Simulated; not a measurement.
# The hydrogen interstitial H_i (bond centre, by O) in LiLaO2 (P2_1/c) at charge 0, part 2 of 2

How does the lattice of LiLaO2 (P2_1/c) respond to H_i (bond centre, by O) at charge 0, and which states lie at the filling edge? The model is a cell of 64 host atoms with 1 H put in.

Plane-wave PAW DFT, PBEsol; relaxation and single points of a defect supercell.

So far: The starting structure; Relaxation, PBEsol.

## (3) Levels and charges at this geometry

Level of this step: plane-wave PAW DFT, PBEsol; single point of a neutral defect supercell on the structure relaxed with PBEsol.

The relaxed structure is kept and the sampling changed to a 2×2×2 shifted mesh. This run also reports how far each state near the gap is spread, and the spin density at the nuclei.

The sampling is now a 2×2×2 shifted mesh.

The input, q0_M1.point/input.yaml:

```yaml
crystal:
  checkpoint: "../q0_M1.relax.run"
  host: checkpoint
basis:
  ecutwfc: 420
  xc_grid: 2
hamiltonian:
  xc: pbesol
kpoints:
  mp_grid: { grid: [2, 2, 2], shift: [0.5, 0.5, 0.5] }
magnetization:
  spin_polarized: true
  initial_magnetization: 1
  spin_locking: { lock_magnetization: hard }
scf:
  occupations: { method: fermi_dirac, width: 0.01 }
  max_iter: 60
output:
  forces: true
  eigenvalues: true
  charged_corrections:
    epsilon: [4.5, 4.58, 4.51]
    static_epsilon: [[20.94, 0.0, 1.74], [0.0, 19.87, 0.0], [1.74, 0.0, 23.55]]
    defect_position: [0.382164, 0.327148, 0.441644]
  eigenstates: { localisation: true }
  populations: true
  efg: {}
checkpoint:
  read: "../q0_M1.relax.run"
  write: "../q0_M1.point.run"
  compress: false
  write_wavefunctions: false
  write_every: 100000
```

Run with:

```
$ dft run input.yaml --threads 4 --pin off --max-ram 7536MiB --backend cpu --events-out ev --progress --plain --runs-dir out
```

Numbers of over 12 decimals in the logs are rounded to 6 here.

The program printed:

```text
[...]
crystal.checkpoint: the structure is that of <dir>, a `relax` run, at its step 14: its result, under pbesol at a charge of 0 e; 65 atoms read, 0 with a starting moment; crystal.structure_sha256 for this input is
La: projections on atomic orbitals take those of the free atom [Kr 4d10] 4f0 5s2 5p6 5d1 6s2, of charge +0.00 (hamiltonian.pseudopotentials.projection_atoms); the dataset's partial waves leave at most 1.9e-5 of an orbital's norm unspanned inside its sphere
La: output.efg is read without spin–orbit coupling, which moves field gradients at and beside such atoms by some per cent and up to a factor of two; PAW files take it under magnetization.noncollinear and magnetization.spin_orbit
[...]
Crystal: 65 atoms, lattice volume = 819.245 Å³
Basis set: ecut = 420 eV, 16015 PW (Γ), exchange–correlation on 150×128×150 points (8 copies of the dense FFT grid, shifted against one another)
Bands: 274, of which v1, the nominal top of the filled ones, is band 209 counted from 1 (208 counted from 0)
Symmetry: 1 space group operations
[...]
k-points: 4 of 8 (time reversal used)
[...]
Stability of the state it starts from, as read at its close in the collinear treatment: not read negative (Ritz values of 1 − χ₀K, real part plus size of imaginary part, from 1.1 to 1.1, by its mixing steps under no symmetry); [...]
Starting moments: Σ|m| = 1 μB on 65 of 65 sites; this step starts from the density that it was given
[...]
iter 1 solved again at ethr=5.36e-7 eV; its pass at ethr=3.10e-3 eV (dr2=2.24e-3 eV) is discarded
[...]
SCF iter   7: F=-119890.260397 eV  HF=-119890.260397 eV  |F-HF|=1.31e-10  |Δ(HF+E_count)|=   4.71e-9  Δρ=3.25e-7 (↑3.25e-7 ↓3.19e-7)  dr2=3.25e-9  dr2_m=1.37e-10  M=1.000 μB ∫|m|=1.037 μB  ethr=1.31e-11  ⟨swp⟩=3.0  Hψ=4664  notcnv=0
SCF 1 converged in 7 iterations: F = -119890.260397 eV  dr2 = 3.25e-9
[...]
SCF converged after 7 iterations
[...]
Magnetization: 1.0000 μB (209.0000 up, 208.0000 down)
Absolute magnetization: 1.0399 μB (∫|ρ↑−ρ↓|, with the PAW one-centre terms)
[...]
Per-site moments (μB) at R_I (Å): [(0.00961652, 0.733547), (1.520600122572181e-5, 0.786381), (0.000235551, 0.775344), [... 62 left out ...]
Free energy (F): -119890.260397 eV
[...]
Internal energy: -119890.260397 eV  (E = F + TS)
E sigma→0 (E₀):  -119890.260397 eV
Fermi energy:    12.072739 (↑ 12.114900, ↓ 10.568547) eV
[...]
--- Forces (eV/Å), atoms counted from 1 ---
  atom   1  Li     0.01048136     0.00869517    -0.01622464
  atom   2  Li    -0.00147428     0.00022659     0.00141668
  [... 4 atoms left out ...]
  atom   7  Li    -0.00196959     0.00104674     0.00415691
  [... 4 atoms left out ...]
  atom  12  Li     0.00385392    -0.00378440     0.00005202
  [... 4 atoms left out ...]
  atom  17  La     0.00152231    -0.01122481     0.00071865
  [... 7 atoms left out ...]
  atom  25  La     0.00301061     0.00952733    -0.00752445
  [... 7 atoms left out ...]
  atom  33  O     -0.00028377    -0.00275695     0.00361046
  [... 11 atoms left out ...]
  atom  45  O      0.00122813     0.00794563     0.00011563
  [... 11 atoms left out ...]
  atom  57  O     -0.00561789     0.00354357     0.00441480
  [... 3 atoms left out ...]
  atom  61  O     -0.00222066    -0.00093074     0.00719026
  [... 3 atoms left out ...]
  atom  65  H      0.00691116    -0.00398781     0.00872198
  max |Σ_I F_I| component: 1.24e-5 eV/Å
--- PAW observables at the nuclei: V_zz in 10²¹ V/m², potentials from the cell's mean, atoms counted from 1 ---
  atom   1  Li V_zz =    +0.265697   η = 0.5181   by run symmetry: allowed
            electrostatic potential = -173.961613 V   contact ρ = 93.110544 e/Å³   contact ρ_s (e/Å³): all electrons +0.095482, valence +0.095024
  [... 10 lines on atoms farther from the defect left out ...]
  atom   7  Li V_zz =    -0.170294   η = 0.2357   by run symmetry: allowed
[...]
atom  12  Li V_zz =    -0.092688   η = 0.3000   by run symmetry: allowed
[...]
atom  17  La V_zz =    -9.342035   η = 0.7774   by run symmetry: allowed
[...]
atom  25  La V_zz =    +9.067627   η = 0.8672   by run symmetry: allowed
[...]
atom  33  O  V_zz =    -0.833283   η = 0.7488   by run symmetry: allowed
[...]
atom  45  O  V_zz =    -0.737639   η = 0.4463   by run symmetry: allowed
[...]
atom  57  O  V_zz =   +10.445252   η = 0.1049   by run symmetry: allowed
[...]
atom  61  O  V_zz =    +1.701223   η = 0.3924   by run symmetry: allowed
[...]
atom  65  H  V_zz =    +1.824661   η = 0.3460   by run symmetry: allowed
[...]
--- Band table (eV; the first three rows and the last of 8) ---
[...]
[... further k-points left out ...]
--- Löwdin populations: 65 sites ---
  site symbol       q [e]    m [muB]
     0     Li      2.2656     0.0314
     1     Li      2.2581     0.0006
  [... 4 atoms left out ...]
     6     Li      2.2609     0.0021
  [... 4 atoms left out ...]
    11     Li      2.2632     0.0089
  [... 4 atoms left out ...]
    16     La     10.2345     0.0120
  [... 7 atoms left out ...]
    24     La     10.2410     0.0172
  [... 7 atoms left out ...]
    32      O      6.6861    -0.0007
  [... 11 atoms left out ...]
    44      O      6.6403     0.0097
  [... 11 atoms left out ...]
    56      O      6.6761     0.1269
  [... 3 atoms left out ...]
    60      O      6.7525     0.0007
  [... 3 atoms left out ...]
    64      H      0.7797     0.1152
  spilling = 0.004557 (of n_electrons = 417.000000)
```

Elapsed: 3.2 min, on 4 threads of Arm Neoverse V1, shared host; peak memory 4.8 GiB; 12 min of CPU time.

Reading the cycles: dr2 is the Hartree energy of the density residual (eV), the measure of convergence; HF is the Harris–Foulkes estimate of the energy, which meets the free energy F at convergence.

Under PBEsol at a 2×2×2 shifted mesh the largest force component on this structure is 0.02 eV/Å.

From eigenstates.tsv, first k-point; energies on the run's zero. The participation number counts the atoms that a state is spread over, of 65; bands count from 0.

| spin | band | energy (eV) | occupation | participation | largest share on | share |
| --- | --- | --- | --- | --- | --- | --- |
| down | 202 | 8.369 | 1.00 | 30.4 | O52 | 0.08 |
| down | 203 | 8.393 | 1.00 | 31.9 | O62 | 0.08 |
| down | 204 | 8.423 | 1.00 | 30.9 | O48 | 0.06 |
| down | 205 | 8.434 | 1.00 | 28.8 | O43 | 0.08 |
| down | 206 | 8.535 | 1.00 | 31.1 | O61 | 0.06 |
| down | 207 | 8.580 | 1.00 | 28.2 | O62 | 0.06 |
| down | 208 | 12.512 | 0.00 | 14.2 | H65 | 0.19 |
| down | 209 | 12.721 | 0.00 | 41.8 | La26 | 0.05 |
| down | 210 | 12.748 | 0.00 | 42.2 | La19 | 0.05 |
| down | 211 | 12.760 | 0.00 | 42.0 | La19 | 0.05 |
| down | 212 | 12.830 | 0.00 | 32.9 | La27 | 0.07 |
| up | 203 | 8.389 | 1.00 | 31.8 | O62 | 0.08 |
| up | 204 | 8.419 | 1.00 | 31.2 | O48 | 0.06 |
| up | 205 | 8.428 | 1.00 | 29.5 | O43 | 0.08 |
| up | 206 | 8.530 | 1.00 | 31.0 | O61 | 0.06 |
| up | 207 | 8.576 | 1.00 | 28.1 | O43 | 0.06 |
| up | 208 | 11.694 | 1.00 | 8.0 | H65 | 0.29 |
| up | 209 | 12.709 | 0.00 | 42.1 | La26 | 0.05 |
| up | 210 | 12.737 | 0.00 | 41.8 | La19 | 0.05 |
| up | 211 | 12.748 | 0.00 | 42.6 | La27 | 0.05 |
| up | 212 | 12.799 | 0.00 | 32.9 | La27 | 0.07 |
| up | 213 | 12.926 | 0.00 | 35.8 | La19 | 0.06 |

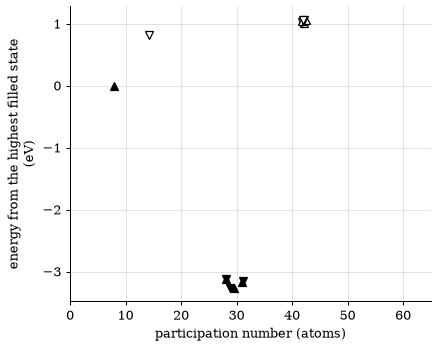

States next to the filling edge at the first k-point: energy against spread. Filled marks are occupied, open marks empty; triangles up and down are the spins.

Under PBEsol at the first k-point of a 2×2×2 shifted mesh, the highest filled state is spin up, spread over 8 of 65 atoms, and the lowest empty one, 0.82 eV above it, is spin down, spread over 14 of 65 atoms.

Löwdin populations of the atoms near the centre, and their excess over far atoms of the same element, which can also hold differences between inequivalent host sites (the log counts sites from 0):

| atom | distance from the centre (Å) | electrons | excess |
| --- | --- | --- | --- |
| H65 | 0.85 | 0.780 | - |
| O57 | 1.06 | 6.676 | -0.014 |
| Li1 | 1.11 | 2.266 | 0.008 |
| O61 | 2.51 | 6.752 | 0.062 |
| O33 | 2.55 | 6.686 | -0.004 |
| La17 | 2.65 | 10.234 | -0.014 |
| La25 | 2.82 | 10.241 | -0.007 |
| Li12 | 2.86 | 2.263 | 0.006 |

The largest moments in the atoms' spheres: O57 0.06, La28 0.05, La23 0.05, La18 0.02, H65 0.02, O45 0.01 μB.

Isotropic hyperfine couplings from the contact spin densities (Fermi contact term with core polarisation, no dipolar part), the largest:

| atom | isotope | distance from the centre (Å) | contact spin density (e/Å³) | A (MHz) |
| --- | --- | --- | --- | --- |
| O57 | 17O | 1.06 | 1.33 | -119.7 |
| La28 | 139La | 3.46 | 1.08 | 101.8 |
| La23 | 139La | 3.01 | 0.659 | 62.2 |
| H65 | 1H | 0.85 | 0.0909 | 60.2 |
| Li1 | 7Li | 1.11 | 0.0955 | 24.6 |
| La18 | 139La | 3.34 | 0.117 | 11.0 |
| La29 | 139La | 5.35 | 0.110 | 10.3 |
| La17 | 139La | 2.65 | 0.106 | 10.0 |
| La20 | 139La | 5.46 | 0.0765 | 7.2 |
| La31 | 139La | 5.20 | 0.0580 | 5.5 |

From the caveats of place-levels on the PBEsol run of this state at a 2×2×2 shifted mesh, each cut to its opening words:

- charge 0 (1 μB): the far atoms show a dipole or second moment of the defect's charge, for which the correction takes or leaves out 0.059 eV: further moments aren't read, and [...]
- charge 0 (1 μB): its displacements don't fall off away from the defect: farther atoms stand 0.071 Å off the host's places

## (4) Summary of results

| Property | Result |
| --- | --- |
| charge | 0 |
| total moment | 1.00 μB, locked in the input |
| energy gained in the first finished relaxation of this state as set up | 5.23 eV, from the start as set up |
| largest displacement from the places given at the start | 0.86 Å |
| neighbours of H65 | O 1.06, Li 1.78, La 2.32, Li 2.37, Li 2.58, O 2.64 Å |
| highest filled state at the first k-point | spin up, spread over 8 of 65 atoms |
| lowest empty state at the first k-point | 0.82 eV above it, spin down, spread over 14 of 65 atoms |
| largest contact hyperfine coupling | -120 MHz (17O, O57) |

In words: At charge 0 the cell relaxes by 5.23 eV from its start (a figure that depends in part on that start) in its first finished relaxation; after the last one (PBEsol) atoms stand up to 0.86 Å from the places given at the start; at the first k-point the highest filled state is spread over 8 of 65 atoms and the lowest empty one lies 0.82 eV above it. place-levels (PBEsol) holds charge 0 at 1 μB, and puts (+1/0) at 3.76 eV (no change of the lowest state) and (0/−1) at 1.03 eV (no change of the lowest state) above the valence top, with a gap of 3.74 eV. The energy fell by 5.231 eV from the randomly displaced start; against the sites as typed, H65 ends farthest off, by 0.86 Å, once the mean shift is taken out. H65 ends 0.85 Å from where it was put, so the defect's name tells the start alone. Keep in mind: PBEsol makes the gap too small and tends to spread out bound carriers; spin–orbit coupling, which can matter with heavy atoms, is left out.

[Logs are printed without paths, hosts, clocks, repeated set-up lines and the standing remarks that a program may print on its own settings, such as how far it seeks lower states.]

[Hosts, paths, dates, database ids (printed as entryN), source tags and the programs' standing remarks are cut or masked in the printed files.]

[A defect's name tells the site on which it was built; relaxed atoms can leave that site.]

[For some hosts the program warned that the k-mesh of the response run may be too coarse for force constants and the static dielectric constant; such warnings are not shown here.]
